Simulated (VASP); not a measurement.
# Lattice of LaSb2Au across functionals and dispersion corrections, part 2 of 3

Which functional gives the lattice of LaSb2Au as experiment finds it, and is a dearer one worth its cost? The start is a cell from a database of measured crystal structures.

VASP 6.6.1, plane waves and PAW; the level of theory is named at each step.

Still holding for the runs below: The k-mesh is coarse for a metal.

So far. Step 2 (Relaxation with LDA): It ends with a largest force of 0.008 eV/Å and a pressure of 0.01 GPa. The volume lies -3.4 % from that of the database's start, which holds the thermal and zero-point expansion of its experiment. LDA is known to overbind. The conventional cell has a = 4.437 and c = 10.072 Å.

### 3. Relaxation with PBEsol

This step: PBEsol; plane waves and PAW (La, Sb, Au) (VASP 6.6.1).

PBEsol restores the gradient expansion of exchange and is tuned for the cells of solids.

INCAR

```
SYSTEM = LaSb2Au
PREC = Accurate
ENCUT = 520
EDIFF = 1E-06
NELM = 100
ISMEAR = -1
SIGMA = 0.05
LREAL = .FALSE.
ALGO = Normal
GGA = PS
NBANDS = 40
LASPH = .TRUE.
LORBIT = 11
LWAVE = .FALSE.
LCHARG = .FALSE.
KPAR = 4
NCORE = 2
IBRION = 2
NSW = 60
ISIF = 3
EDIFFG = -0.01
```

POSCAR

```
LaSb2Au
1.0
    4.4360000000      0.0000000000      0.0000000000
    0.0000000000      4.4360000000      0.0000000000
    0.0000000000      0.0000000000     10.4320000000
La Sb Au
2 4 2
Direct
    0.5000000000      0.0000000000      0.7531500000
    0.0000000000      0.5000000000      0.2468500000
    0.5000000000      0.0000000000      0.1694000000
    0.0000000000      0.5000000000      0.8306000000
    0.0000000000      0.0000000000      0.5000000000
    0.5000000000      0.5000000000      0.5000000000
    0.0000000000      0.0000000000      0.0000000000
    0.5000000000      0.5000000000      0.0000000000
```

KPOINTS

```
Automatic mesh
0
Gamma
5 5 2
0 0 0
```

The projector-augmented-wave data sets are La, Sb and Au (PBE family, release 64).

Launch:

```
mpirun -np 8 vasp_std
```

The log of the run:

```text
[banner, memory and clock lines left out]
running    8 mpi-ranks, on    1 nodes
 distrk:  each k-point on    2 cores,    4 groups
 distr:  one band on    2 cores,    1 groups

 POSCAR found type information on POSCAR LaSbAu
 POSCAR found :  3 types and       8 ions
 [... a notice as in an earlier step ...]

 LDA part: xc-table for (Slater+PW92), standard interpolation
 POSCAR, INCAR and KPOINTS ok, starting setup
 FFT: planning ... GRIDC
 FFT: planning ... GRID_SOFT
 FFT: planning ... GRID
 WAVECAR not read
 entering main loop
       N       E                     dE             d eps       ncg     rms          rms(c)
DAV:   1     0.597467876244E+03    0.59747E+03   -0.23363E+04   960   0.191E+03
DAV:   2     0.100057896459E+03   -0.49741E+03   -0.45766E+03  1144   0.367E+02
DAV:   3    -0.211422120540E+02   -0.12120E+03   -0.11574E+03  1400   0.181E+02
DAV:   4    -0.430018438175E+02   -0.21860E+02   -0.20620E+02  1768   0.697E+01
DAV:   5    -0.457294033350E+02   -0.27276E+01   -0.25423E+01  1816   0.226E+01    0.132E+01
DAV:   6    -0.434270619127E+02    0.23023E+01   -0.47908E+01  1696   0.417E+01    0.124E+01
DAV:   7    -0.432840323037E+02    0.14303E+00   -0.64349E+00  1616   0.197E+01    0.678E+00
DAV:   8    -0.431711528978E+02    0.11288E+00   -0.19153E+00  1536   0.792E+00    0.179E+00
DAV:   9    -0.431545476908E+02    0.16605E-01   -0.23767E-01  1656   0.360E+00    0.603E-01
DAV:  10    -0.431524363151E+02    0.21114E-02   -0.27741E-02  1568   0.104E+00    0.316E-01
DAV:  11    -0.431524781991E+02   -0.41884E-04   -0.70393E-03  1856   0.539E-01    0.116E-01
DAV:  12    -0.431526635707E+02   -0.18537E-03   -0.99827E-04  1776   0.125E-01    0.642E-02
DAV:  13    -0.431527972683E+02   -0.13370E-03   -0.47644E-04  1856   0.992E-02    0.351E-02
DAV:  14    -0.431528236143E+02   -0.26346E-04   -0.12847E-04  1896   0.522E-02    0.194E-02
DAV:  15    -0.431528352625E+02   -0.11648E-04   -0.10359E-04  1656   0.483E-02    0.543E-03
DAV:  16    -0.431528365489E+02   -0.12864E-05   -0.13252E-05  1568   0.222E-02    0.299E-03
DAV:  17    -0.431528367366E+02   -0.18773E-06   -0.13788E-06   944   0.676E-03
   1 F= -.43152837E+02 E0= -.43137018E+02  d E =-.431528E+02
 curvature:   0.00 expect dE= 0.000E+00 dE for cont linesearch  0.000E+00
 trial: gam= 0.00000 g(F)=  0.144E-01 g(S)=  0.181E-01 ort = 0.000E+00 (trialstep = 0.100E+01)
 search vector abs. value=  0.325E-01
 bond charge predicted
       N       E                     dE             d eps       ncg     rms          rms(c)
DAV:   1    -0.432562619455E+02   -0.10343E+00   -0.40500E+00  1480   0.150E+01    0.182E+00
DAV:   2    -0.431838461480E+02    0.72416E-01   -0.40247E-01  1496   0.502E+00    0.676E-01
DAV:   3    -0.431788065608E+02    0.50396E-02   -0.42584E-02  1608   0.145E+00    0.490E-01
DAV:   4    -0.431762638740E+02    0.25427E-02   -0.11950E-02  1656   0.699E-01    0.115E-01
DAV:   5    -0.431759735777E+02    0.29030E-03   -0.27492E-03  1608   0.349E-01    0.107E-01
DAV:   6    -0.431760217769E+02   -0.48199E-04   -0.32812E-04  1696   0.119E-01    0.442E-02
DAV:   7    -0.431760351637E+02   -0.13387E-04   -0.91895E-05  1832   0.531E-02    0.137E-02
DAV:   8    -0.431760385809E+02   -0.34172E-05   -0.11430E-05  1632   0.179E-02    0.811E-03
DAV:   9    -0.431760394641E+02   -0.88313E-06   -0.74431E-06  1536   0.160E-02
   2 F= -.43176039E+02 E0= -.43159974E+02  d E =-.232027E-01
[... from here on, the cycles between the ionic steps are left out ...]
   3 F= -.43180714E+02 E0= -.43164714E+02  d E =-.278773E-01
   4 F= -.43194105E+02 E0= -.43179060E+02  d E =-.133913E-01
   5 F= -.43199945E+02 E0= -.43186598E+02  d E =-.192306E-01
   6 F= -.43200017E+02 E0= -.43186487E+02  d E =-.193026E-01
   7 F= -.43200787E+02 E0= -.43187311E+02  d E =-.770078E-03
   8 F= -.43202089E+02 E0= -.43188783E+02  d E =-.207269E-02
   9 F= -.43202193E+02 E0= -.43188951E+02  d E =-.217602E-02
  10 F= -.43202745E+02 E0= -.43189584E+02  d E =-.551906E-03
  11 F= -.43202870E+02 E0= -.43189779E+02  d E =-.677032E-03
  12 F= -.43203037E+02 E0= -.43190114E+02  d E =-.167753E-03
 ZBRENT: can't locate minimum, use default step
 trial-energy change:   -0.000168  1 .order   -0.000171   -0.000190   -0.000152
 step:   2.1316(harm=  2.6294)  dis= 0.00523  next Energy=   -43.203339 (dE=-0.470E-03)
 bond charge predicted
       N       E                     dE             d eps       ncg     rms          rms(c)
DAV:   1    -0.432041881332E+02   -0.11505E-02   -0.93316E-02  1184   0.289E+00    0.170E-01
DAV:   2    -0.432036211080E+02    0.56703E-03   -0.38073E-03  1536   0.580E-01    0.913E-02
DAV:   3    -0.432033275448E+02    0.29356E-03   -0.73836E-04  1656   0.200E-01    0.264E-02
DAV:   4    -0.432033154697E+02    0.12075E-04   -0.83405E-05  1728   0.610E-02    0.155E-02
DAV:   5    -0.432033144125E+02    0.10572E-05   -0.20692E-05  1576   0.327E-02    0.912E-03
DAV:   6    -0.432033140402E+02    0.37234E-06   -0.19718E-06   888   0.141E-02
  13 F= -.43203314E+02 E0= -.43190884E+02  d E =-.444346E-03
 curvature:  -1.95 expect dE=-0.876E-04 dE for cont linesearch -0.103E-04
 trial: gam=-0.15590 g(F)=  0.999E-06 g(S)=  0.438E-04 ort = 0.546E-04 (trialstep = 0.853E+00)
 search vector abs. value=  0.415E-04
 reached required accuracy - stopping structural energy minimisation
```

The job ended after 2.2 min (8 MPI ranks of AMD EPYC 9R14 (Zen 4), shared host; peak memory 2 GiB).

From OUTCAR (step 3):

```text
 Found     12 irreducible k-points:

   NELECT =      64.0000    total number of electrons

 E-fermi :   8.7585

 k-point     1 :       0.0000    0.0000    0.0000
  band No.  band energies     occupation
    ...
     27       7.0750      2.00000
     28       7.0750      2.00000
     29       7.3483      2.00000
     30       8.4368      1.99679
     31       8.6709      1.70473
     32       9.2158      0.00021
     33       9.2158      0.00021
     34      10.2202      0.00000
     35      10.6070      0.00000
     36      10.6777      0.00000
    ...

 k-point     2 :       0.2000    0.0000    0.0000
  band No.  band energies     occupation
    ...
     27       6.7820      2.00000
     28       7.0449      2.00000
     29       7.3859      2.00000
     30       8.4625      1.99465
     31       8.5532      1.96763
     32       8.8358      0.35142
     33       9.5601      0.00000
     34       9.9365      0.00000
     35      10.0666      0.00000
     36      10.2075      0.00000
    ...

  Total        0.0600617      0.0600617     -0.0074836      0.0000000      0.0000000      0.0000000
  in kB        0.4764186      0.4764186     -0.0593614      0.0000000      0.0000000      0.0000000
  external PRESSURE =       0.2978252 kB  Pullay stress =       0.0000000 kB

  energy-cutoff  :      520.00
  volume of cell :      201.99
      direct lattice vectors                 reciprocal lattice vectors
     4.462667379  0.000000000  0.000000000     0.224081231  0.000000000 -0.000000000
     0.000000000  4.462667379  0.000000000     0.000000000  0.224081231 -0.000000000
     0.000000000  0.000000000 10.142165020    -0.000000000 -0.000000000  0.098598277

 POSITION                                       TOTAL-FORCE (eV/Angst)
 -----------------------------------------------------------------------------------
      2.23133      0.00000      7.59102        -0.000000     -0.000000     -0.001620
      0.00000      2.23133      2.55114         0.000000      0.000000      0.001620
      2.23133      0.00000      1.76806        -0.000000     -0.000000     -0.002780
      0.00000      2.23133      8.37410         0.000000      0.000000      0.002780
      0.00000      0.00000      5.07108         0.000000      0.000000      0.000000
      2.23133      2.23133      5.07108         0.000000     -0.000000      0.000000
      0.00000      0.00000      0.00000         0.000000      0.000000      0.000000
      2.23133      2.23133      0.00000         0.000000     -0.000000      0.000000
 -----------------------------------------------------------------------------------
    total drift:                                0.000000      0.000000     -0.000000

  FREE ENERGIE OF THE ION-ELECTRON SYSTEM (eV)
  ---------------------------------------------------
  free  energy   TOTEN  =       -43.2033140402 eV

  energy  without entropy=      -43.1784536706  energy(sigma->0) =      -43.19088386

 total charge
# of ion       s       p       d       f       tot
--------------------------------------------------
    1        2.023   5.621   0.769   0.150   8.563
    2        2.023   5.621   0.769   0.150   8.563
    3        1.146   1.270   0.042   0.000   2.458
    4        1.146   1.270   0.042   0.000   2.458
    5        1.181   1.216   0.030   0.000   2.427
    6        1.181   1.216   0.030   0.000   2.427
    7        0.595   0.378   8.731   0.000   9.704
    8        0.595   0.378   8.731   0.000   9.704
--------------------------------------------------
tot          9.889  16.969  19.145   0.301  46.304

[... 9 parts as in an earlier step ...]

[... 5 further parts left out ...]
```

CONTCAR:

```
LaSb2Au
   1.00000000000000
     4.4626673793125899    0.0000000000000000    0.0000000000000000
     0.0000000000000000    4.4626673793125899    0.0000000000000000
     0.0000000000000000    0.0000000000000000   10.1421650202087221
  La              Sb              Au
     2     4     2
Direct
     0.5000000000000000    0.0000000000000000    0.7484615238545684
     0.0000000000000000    0.5000000000000000    0.2515384761454315
     0.5000000000000000    0.0000000000000000    0.1743277306008656
     0.0000000000000000    0.5000000000000000    0.8256722693991347
     0.0000000000000000    0.0000000000000000    0.5000000000000000
     0.5000000000000000    0.5000000000000000    0.5000000000000000
     0.0000000000000000    0.0000000000000000    0.0000000000000000
     0.5000000000000000    0.5000000000000000    0.0000000000000000
```

The PAW data sets were made with PBE, which is usual practice but a small mismatch for other functionals.

The steps of the relaxation:

```csv
step,energy less that of the first step (eV),largest force (eV/Å),pressure (GPa),volume (Å³)
1,0.0000,0.3703,-0.54,205.28
2,-0.0232,0.2783,0.36,202.74
3,-0.0279,0.2215,0.95,201.11
4,-0.0413,0.1734,0.53,201.74
5,-0.0471,0.1074,-0.02,202.58
6,-0.0472,0.1143,0.03,202.50
7,-0.0480,0.0962,-0.02,202.57
8,-0.0493,0.0430,-0.17,202.78
9,-0.0494,0.0230,-0.23,202.85
10,-0.0499,0.0195,-0.09,202.44
11,-0.0500,0.0205,0.04,202.07
12,-0.0502,0.0159,0.04,202.05
13,-0.0505,0.0028,0.03,201.99
```

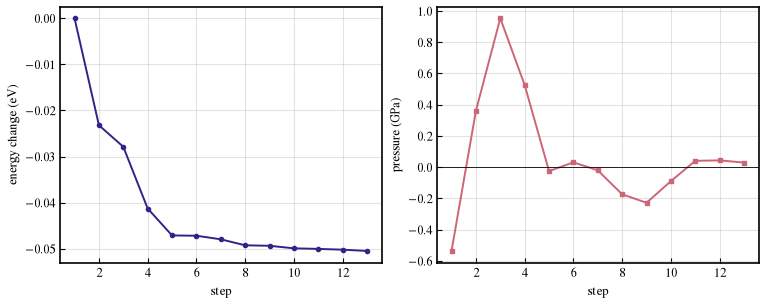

Energy and pressure along the relaxation.

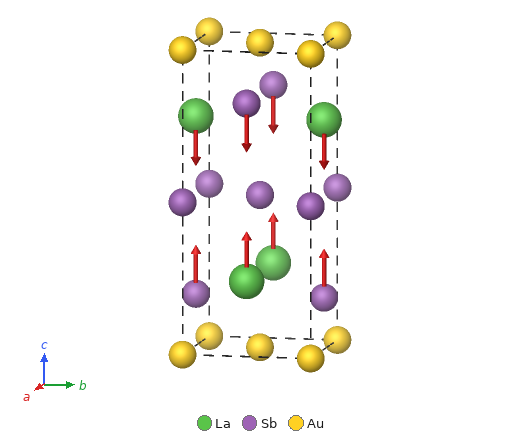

Displacements in the relaxation, exaggerated, measured against the changing cell; the longest in the cell stands for 0.05 Å. Some periodic images of atoms are drawn too.

```csv
"conventional cell, symmetrised",before,after,change
a (Å),4.436,4.463,+0.6 %
b (Å),4.436,4.463,+0.6 %
c (Å),10.432,10.142,-2.8 %
volume (Å³/atom),25.66,25.25,-1.6 %
```

The atoms that moved most (Å, as changes of fractional coordinates times the final cell):

```csv
atom,dx,dy,dz,length
Sb4,0.000,0.000,-0.050,0.050
Sb3,0.000,0.000,0.050,0.050
La2,0.000,0.000,0.048,0.048
La1,0.000,0.000,-0.048,0.048
```

The relaxed structure:

```xyz
8
Lattice="4.4627 0.0000 0.0000 0.0000 4.4627 0.0000 0.0000 0.0000 10.1422" Properties=species:S:1:pos:R:3 pbc="T T T"
La    2.2313    0.0000    7.5910
La    0.0000    2.2313    2.5511
Sb    2.2313    0.0000    1.7681
Sb    0.0000    2.2313    8.3741
Sb    0.0000    0.0000    5.0711
Sb    2.2313    2.2313    5.0711
Au    0.0000    0.0000    0.0000
Au    2.2313    2.2313    0.0000
```

This step gave:

| Item | Value |
| --- | --- |
| free energy (TOTEN) | -43.20 eV |
| energy at zero smearing | -43.19 eV |
| Fermi energy | 8.758 eV |
| pressure | 0.02978 GPa |
| SCF cycles over all ionic steps | 95 |

It ends at 25.25 Å³/atom, -1.6 % from the start, with 0.03 GPa left. The conventional cell has a = 4.463 and c = 10.142 Å.

### 4. Relaxation with r2SCAN

This step: r2SCAN; plane waves and PAW (La, Sb, Au) (VASP 6.6.1).

r2SCAN adds the kinetic-energy density, costs more than a GGA and is run with LASPH.

Edit INCAR of step 3 so:

```diff
@@ -9,5 +9,5 @@
 ALGO = Normal
-GGA = PS
+METAGGA = R2SCAN
+LASPH = .TRUE.
 NBANDS = 40
-LASPH = .TRUE.
 LORBIT = 11
```

POSCAR is that of step 3.

KPOINTS is that of step 3.

Launch:

```
mpirun -np 8 vasp_std
```

The log of the run:

```text
[banner, memory and clock lines left out]
running    8 mpi-ranks, on    1 nodes
[...]
[... a notice as in an earlier step ...]

 LDA part: xc-table for (None), standard interpolation
 POSCAR, INCAR and KPOINTS ok, starting setup
[...]
entering main loop
       N       E                     dE             d eps       ncg     rms          rms(c)
DAV:   1     0.390367466631E+03    0.39037E+03   -0.24090E+04   960   0.197E+03
DAV:   2    -0.127705860284E+03   -0.51807E+03   -0.47731E+03  1136   0.378E+02
DAV:   3    -0.260907596801E+03   -0.13320E+03   -0.12748E+03  1400   0.191E+02
DAV:   4    -0.285528259590E+03   -0.24621E+02   -0.23027E+02  1824   0.768E+01
[...]
DAV:  14    -0.270294540101E+03    0.89624E-05   -0.13678E-04  1600   0.648E-02    0.130E-02
DAV:  15    -0.270294542863E+03   -0.27613E-05   -0.14310E-05  1552   0.284E-02    0.460E-03
DAV:  16    -0.270294542138E+03    0.72483E-06   -0.19253E-06   984   0.849E-03
   1 F= -.27029454E+03 E0= -.27028051E+03  d E =-.270295E+03
[... from here on, the cycles between the ionic steps are left out ...]
   2 F= -.27031991E+03 E0= -.27030653E+03  d E =-.253656E-01
   3 F= -.27036507E+03 E0= -.27035142E+03  d E =-.705267E-01
   4 F= -.27037763E+03 E0= -.27036338E+03  d E =-.125627E-01
   5 F= -.27039134E+03 E0= -.27037544E+03  d E =-.262696E-01
   6 F= -.27039134E+03 E0= -.27037548E+03  d E =-.262733E-01
   7 F= -.27039284E+03 E0= -.27037708E+03  d E =-.149376E-02
   8 F= -.27039374E+03 E0= -.27037837E+03  d E =-.239411E-02
   9 F= -.27039449E+03 E0= -.27037930E+03  d E =-.755171E-03
  10 F= -.27039500E+03 E0= -.27038002E+03  d E =-.126397E-02
  11 F= -.27039506E+03 E0= -.27038058E+03  d E =-.132747E-02
  12 F= -.27039521E+03 E0= -.27038049E+03  d E =-.147269E-02
  13 F= -.27039521E+03 E0= -.27038050E+03  d E =-.147220E-02
  14 F= -.27039521E+03 E0= -.27038052E+03  d E =-.146994E-02
  15 F= -.27039525E+03 E0= -.27038056E+03  d E =-.458251E-04
  16 F= -.27039534E+03 E0= -.27038063E+03  d E =-.131254E-03
  17 F= -.27039531E+03 E0= -.27038055E+03  d E =-.102729E-03
  18 F= -.27039536E+03 E0= -.27038063E+03  d E =-.151822E-03
[...]
reached required accuracy - stopping structural energy minimisation
```

The job ended after 10 min (8 MPI ranks; peak memory 2.2 GiB).

Parts of OUTCAR (step 4):

```text
  Total        0.0438927      0.0438927      0.0569382      0.0000000      0.0000000      0.0000000
  in kB        0.3317610      0.3317610      0.4303641      0.0000000      0.0000000      0.0000000
  external PRESSURE =       0.3646287 kB  Pullay stress =       0.0000000 kB

 POSITION                                       TOTAL-FORCE (eV/Angst)
 -----------------------------------------------------------------------------------
      2.23341      0.00000      7.91029         0.000000      0.000000      0.003589
      0.00000      2.23341      2.71357        -0.000000     -0.000000     -0.003589
      2.23341      0.00000      1.77951        -0.000000     -0.000000     -0.006541
      0.00000      2.23341      8.84434         0.000000      0.000000      0.006541
      0.00000      0.00000      5.31193        -0.000000     -0.000000      0.000000
      2.23341      2.23341      5.31193        -0.000000      0.000000      0.000000
      0.00000      0.00000      0.00000        -0.000000      0.000000      0.000000
      2.23341      2.23341     -0.00000        -0.000000     -0.000000      0.000000
 -----------------------------------------------------------------------------------
    total drift:                                0.000000      0.000000     -0.000000

  FREE ENERGIE OF THE ION-ELECTRON SYSTEM (eV)
  ---------------------------------------------------
  free  energy   TOTEN  =      -270.3953580590 eV

  energy  without entropy=     -270.3659062142  energy(sigma->0) =     -270.38063214

[... 2 parts as in an earlier step ...]

[... 2 further parts left out ...]
[key lines of the parts left out:]
E-fermi :   8.2474
```

Step by step:

```csv
step,energy less that of the first step (eV),largest force (eV/Å),pressure (GPa),volume (Å³)
1,0.0000,0.5472,2.80,205.28
2,-0.0254,0.2513,-2.37,218.87
3,-0.0705,0.3669,-0.24,212.66
4,-0.0831,0.2711,-0.17,212.40
5,-0.0968,0.0120,0.07,211.70
6,-0.0968,0.0209,0.07,211.72
7,-0.0983,0.0098,-0.09,212.14
8,-0.0992,0.0345,-0.30,212.76
9,-0.0999,0.0315,-0.22,212.55
10,-0.1005,0.0281,-0.13,212.33
11,-0.1005,0.0226,0.06,211.88
12,-0.1007,0.0248,-0.02,212.09
13,-0.1007,0.0255,-0.03,212.07
14,-0.1007,0.0270,-0.01,212.05
15,-0.1007,0.0217,-0.01,212.04
16,-0.1008,0.0122,0.02,212.00
17,-0.1008,0.0150,0.07,211.92
18,-0.1008,0.0065,0.04,211.97
```

```csv
"conventional cell, symmetrised",before,after,change
a (Å),4.436,4.467,+0.7 %
b (Å),4.436,4.467,+0.7 %
c (Å),10.432,10.624,+1.8 %
volume (Å³/atom),25.66,26.50,+3.3 %
```

The atoms that moved most (Å, as changes of fractional coordinates times the final cell):

```csv
atom,dx,dy,dz,length
La1,0.000,0.000,-0.091,0.091
La2,0.000,0.000,0.091,0.091
Sb4,0.000,0.000,0.020,0.020
Sb3,0.000,0.000,-0.020,0.020
```

Final coordinates:

```cif
data_structure
_symmetry_space_group_name_H-M 'P 1'
_symmetry_Int_Tables_number 1
_cell_length_a 4.4668
_cell_length_b 4.4668
_cell_length_c 10.6239
_cell_angle_alpha 90.000
_cell_angle_beta 90.000
_cell_angle_gamma 90.000
_cell_volume 211.97
loop_
_atom_site_label
_atom_site_type_symbol
_atom_site_fract_x
_atom_site_fract_y
_atom_site_fract_z
_atom_site_occupancy
La1 La 0.50000 0.00000 0.74458 1
La2 La 0.00000 0.50000 0.25542 1
Sb3 Sb 0.50000 0.00000 0.16750 1
Sb4 Sb 0.00000 0.50000 0.83250 1
Sb5 Sb 0.00000 0.00000 0.50000 1
Sb6 Sb 0.50000 0.50000 0.50000 1
Au7 Au 0.00000 0.00000 0.00000 1
Au8 Au 0.50000 0.50000 0.00000 1
```

It ends at 26.50 Å³/atom, +3.3 % from the start, with 0.04 GPa left. The conventional cell has a = 4.467 and c = 10.624 Å.

(Continued in part 3 of 3.)

[Lines on the potential files, build, host, timing and source positions are cut from VASP's logs without a mark.]

[Logs are printed without paths, hosts, clocks, repeated set-up lines and the standing remarks that a program may print on its own settings, such as how far it seeks lower states.]

[Hosts, paths, dates, database ids (printed as entryN), source tags and the programs' standing remarks are cut or masked in the printed files.]

[A measured line is paired with the nearest computed mode of its activity, which favours agreement.]

[In band tables of VASP the shares of atoms and orbitals are scaled to a sum of 1 inside the atoms' spheres.]
